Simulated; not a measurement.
Geometry relaxation of AlH4Cl

System: AlH4Cl.
Method: RKS PBE0-D4/def2-SVP.

The input holds or restrains some coordinates. Figures and captions count atoms from 1; the log counts them from 0 in places.

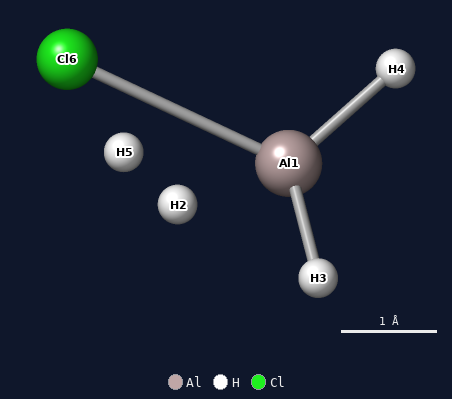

Fig. 1: The input geometry (ball-and-stick view, seen at a tilt; atoms are numbered from 1 in the order of the input). Sticks mark near contacts. Bond lengths as drawn: Al–Cl 2.60 Å and Al–H 1.54 Å.

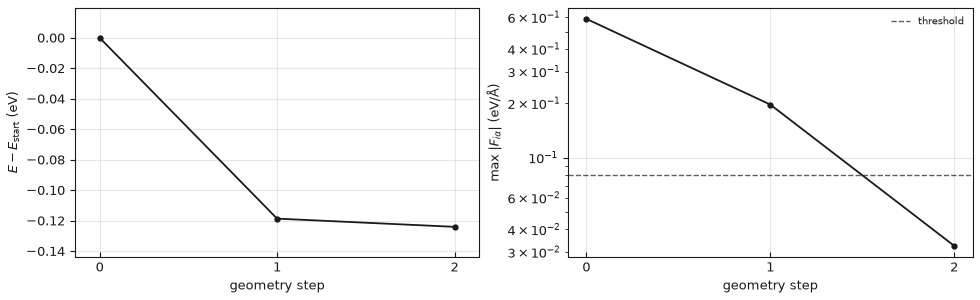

Fig. 2: Progress of the restrained relaxation, step by step (the first geometry is step 0 here and step 1 in the log).

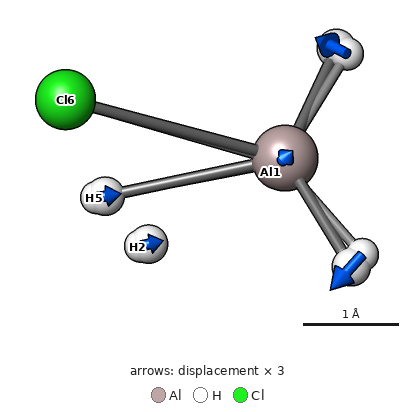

Fig. 3: Start (faint) and end (solid) with the displacements as blue arrows, magnified 3 times (ball-and-stick view, seen at a tilt). The two geometries are laid on each other by the best rigid fit. The energy falls by 0.124 eV in 2 geometry steps. The largest force component goes from 0.59 to 0.032 eV/Å. The largest moves after the best rigid fit, 0.18 Å, are those of H3 and H4. By element the largest moves are H 0.18 Å, Al 0.07 Å, Cl 0.02 Å. Among the contacts that change: Al1–H3 1.537 → 1.573 Å, Al1–H5 2.001 → 1.968 Å. Among the angles that change: H3–Al1–H4 118.8° → 133.6°, H3–Al1–H5 120.6° → 111.9°, H4–Al1–H5 119.8° → 111.9°. (Atoms are counted from 1 in the order of the input.)

The input and output of the run follow.

The input:
```yaml
crystal:
  periodic: [false, false, false]
  atoms:
    - {symbol: Al, position_ang: [-0.344300, 0.318900, -0.513200]}
    - {symbol: H, position_ang: [-0.471700, -1.135300, 0.859100]}
    - {symbol: H, position_ang: [-0.271500, -0.194800, -1.960400]}
    - {symbol: H, position_ang: [-1.213700, 1.548000, -0.205700]}
    - {symbol: H, position_ang: [0.423100, -0.756800, 0.989100]}
    - {symbol: Cl, position_ang: [1.878100, 0.219900, 0.831200]}
basis:
  gaussian: {orbitals: def2-SVP}
hamiltonian: {xc: pbe0, dispersion: d4}
relax: {f_tol: 0.08, max_steps: 120, escape_saddle: false, constraints: [{distance: [0, 5]}, {distance: [1, 4]}, {distance: [0, 1]}, {distance: [4, 5]}]}
```

Command:
```bash
dft run in.yaml --threads 2 --pin off --events-out ev --progress --plain --max-ram 4352MiB
```

Output:
```
Functional definition: PBE0
  name "PBE0"
  cite "Adamo & Barone, J. Chem. Phys. 110, 6158 (1999) doi:10.1063/1.478522"
  cite "Perdew, Burke & Ernzerhof, Phys. Rev. Lett. 77, 3865 (1996) doi:10.1103/PhysRevLett.77.3865"
  parent pbe
  parameter a = 0.25
  parameter kappa = 0.804
  parameter beta = 0.06672455060314922
  exchange = (1 - a)*pbe_x(kappa = kappa, mu = beta*pi^2/3) + a*exact_x
  correlation = pbe_c(beta = beta)
564 factors; integrals over basis functions are off by at most 3.1e-4 eV
mean field evaluation 1: about -19169.9427 eV, gradient 1.3e1 eV
mean field evaluation 2: about -19169.9658 eV, gradient 1.4e1 eV
mean field evaluation 4: about -19170.5117 eV, gradient 2.1e-1 eV
mean field evaluation 8: about -19170.5120 eV, gradient 9.8e-3 eV
mean field -19170.51201530 eV, -704.5033223226 hartree, gradient 1.1e-5 eV, S^2 0.000000; 0 other end points of the search recorded, 0 dependent functions left out
the calculation of the forces begins
reference -19170.51204235 eV, -704.5033233166 hartree; 17, 17 occupied and 39, 39 virtual orbitals, 564 factors
relax step   1: F+E_penalty+E_count = -19170.59066557 eV  Δ(F+E_penalty+E_count) = +0.000e0 eV  max|allowed force component| = 5.882e-1 eV/Å  Δτ_max = 0.0000 Å  (22 SCF iters, accepted)
  distance Al 0 - Cl 5 held at 2.599283 Å   reaction = +1.8988e0 eV/Å
  distance H 1 - H 4 held at 0.980219 Å   reaction = +8.6684e-1 eV/Å
  distance Al 0 - H 1 held at 2.003531 Å   reaction = +5.9055e-1 eV/Å
  distance H 4 - Cl 5 held at 1.759517 Å   reaction = -4.0940e-1 eV/Å
these checks for a lower state are left out or cut short: starts, cluster_reference, orbital_swaps, neighbouring_geometries, increment
564 factors; integrals over basis functions are off by at most 3.3e-4 eV
mean field evaluation 16: about -19170.6303 eV, gradient 4.0e-2 eV
mean field -19170.63045888 eV, -704.5076750437 hartree, gradient 4.7e-6 eV, S^2 0.000000; 0 other end points of the search recorded, 0 dependent functions left out
the calculation of the forces begins
reference -19170.63048622 eV, -704.5076760485 hartree; 17, 17 occupied and 39, 39 virtual orbitals, 564 factors
relax step   2: F+E_penalty+E_count = -19170.70932501 eV  Δ(F+E_penalty+E_count) = -1.187e-1 eV  max|allowed force component| = 1.970e-1 eV/Å  Δτ_max = 0.1983 Å  (25 SCF iters, accepted)
  distance Al 0 - Cl 5 held at 2.599283 Å   reaction = +1.7260e0 eV/Å
  distance H 1 - H 4 held at 0.980219 Å   reaction = +1.0394e0 eV/Å
  distance Al 0 - H 1 held at 2.003531 Å   reaction = +6.2672e-1 eV/Å
  distance H 4 - Cl 5 held at 1.759517 Å   reaction = -4.9943e-1 eV/Å
these checks for a lower state are left out or cut short: starts, cluster_reference, orbital_swaps, neighbouring_geometries, increment
564 factors; integrals over basis functions are off by at most 3.1e-4 eV
mean field -19170.63571912 eV, -704.5078683541 hartree, gradient 9.0e-6 eV, S^2 0.000000; 0 other end points of the search recorded, 0 dependent functions left out
the calculation of the forces begins
reference -19170.63574644 eV, -704.5078693581 hartree; 17, 17 occupied and 39, 39 virtual orbitals, 564 factors
relax step   3: F+E_penalty+E_count = -19170.71471341 eV  Δ(F+E_penalty+E_count) = -5.388e-3 eV  max|allowed force component| = 3.248e-2 eV/Å  Δτ_max = 0.0222 Å  (24 SCF iters, accepted)
  distance Al 0 - Cl 5 held at 2.599283 Å   reaction = +1.8013e0 eV/Å
  distance H 1 - H 4 held at 0.980219 Å   reaction = +9.9783e-1 eV/Å
  distance Al 0 - H 1 held at 2.003531 Å   reaction = +6.4218e-1 eV/Å
  distance H 4 - Cl 5 held at 1.759517 Å   reaction = -5.1502e-1 eV/Å
564 factors; integrals over basis functions are off by at most 3.1e-4 eV
mean field evaluation 32: about -19170.0990 eV, gradient 1.3e1 eV
mean field -19170.63571912 eV, -704.5078683541 hartree, gradient 9.0e-6 eV, S^2 0.000000; 1 other end points of the search recorded, 0 dependent functions left out
the calculation of the forces begins
reference -19170.63574644 eV, -704.5078693581 hartree; 17, 17 occupied and 39, 39 virtual orbitals, 564 factors
Total energy: -19170.71474073 eV, -704.5107723448 hartree
Atom 0 at    -0.328152     0.377132    -0.555826 Å, force     1.467841    -0.576278     1.376871 eV/Å
Atom 1 at    -0.509676    -1.086749     0.799990 Å, force     0.967131     0.854210    -0.318064 eV/Å
Atom 2 at    -0.188740    -0.350826    -1.942915 Å, force    -0.001445     0.011845     0.032481 eV/Å
Atom 3 at    -1.236980     1.549238    -0.033787 Å, force     0.015818    -0.024697    -0.005897 eV/Å
Atom 4 at     0.387577    -0.710617     0.919536 Å, force    -1.355532    -0.647364    -0.100090 eV/Å
Atom 5 at     1.875971     0.221722     0.813102 Å, force    -1.093812     0.382283    -0.985300 eV/Å
Dipole moment:    -0.475966    -0.030897    -0.231707 e Å
```

Trajectory as extended XYZ (Å, eV, eV/Å), 3 frames, from step=1 to step=3:
```
6
Properties=species:S:1:pos:R:3:forces:R:3 step=1 energy=-19170.59067
Al   -0.3443    0.3189   -0.5132    1.7353  -0.3980   1.3801
H    -0.4717   -1.1353    0.8591    0.7853   0.8204  -0.3626
H    -0.2715   -0.1948   -1.9604    0.2019  -0.5882  -0.3964
H    -1.2137    1.5480   -0.2057   -0.3365   0.3656   0.5479
H     0.4231   -0.7568    0.9891   -1.1871  -0.4436  -0.2362
Cl    1.8781    0.2199    0.8312   -1.1988   0.2439  -0.9327
6
Properties=species:S:1:pos:R:3:forces:R:3 step=2 energy=-19170.70932
Al   -0.3208    0.3826   -0.5552    1.3414  -0.5628   1.2559
H    -0.5123   -1.0858    0.7943    0.9939   0.9064  -0.3451
H    -0.1844   -0.3723   -1.9449   -0.0188   0.1451   0.1970
H    -1.2438    1.5531   -0.0149    0.1326  -0.1453  -0.0978
H     0.3813   -0.6978    0.9025   -1.3525  -0.7505  -0.0005
Cl    1.8800    0.2202    0.8183   -1.0965   0.4071  -1.0095
6
Properties=species:S:1:pos:R:3:forces:R:3 step=3 energy=-19170.71471
Al   -0.3282    0.3771   -0.5558    1.4678  -0.5763   1.3769
H    -0.5097   -1.0867    0.8000    0.9671   0.8542  -0.3181
H    -0.1887   -0.3508   -1.9429   -0.0014   0.0118   0.0325
H    -1.2370    1.5492   -0.0338    0.0158  -0.0247  -0.0059
H     0.3876   -0.7106    0.9195   -1.3555  -0.6474  -0.1001
Cl    1.8760    0.2217    0.8131   -1.0938   0.3823  -0.9853
```

Results in brief:

| quantity | value |
| --- | --- |
| outcome | converged under the restraints of the input |
| total energy | −19170.7147 eV |
| mean-field energy | −19170.6357 eV |
| dispersion energy | −0.0790 eV |
| SCF solution under orbital rotations | stable |
| largest force (length of the vector) at the end, held atoms and coordinates included | 2.093 eV/Å |
| dipole moment | 2.55 D |
| hardware | 2 threads of Arm Neoverse V2, 23 GiB of memory available, shared host |
| wall time | 2.7 s (CPU time 5 s) |
| peak memory | 0.11 GiB |
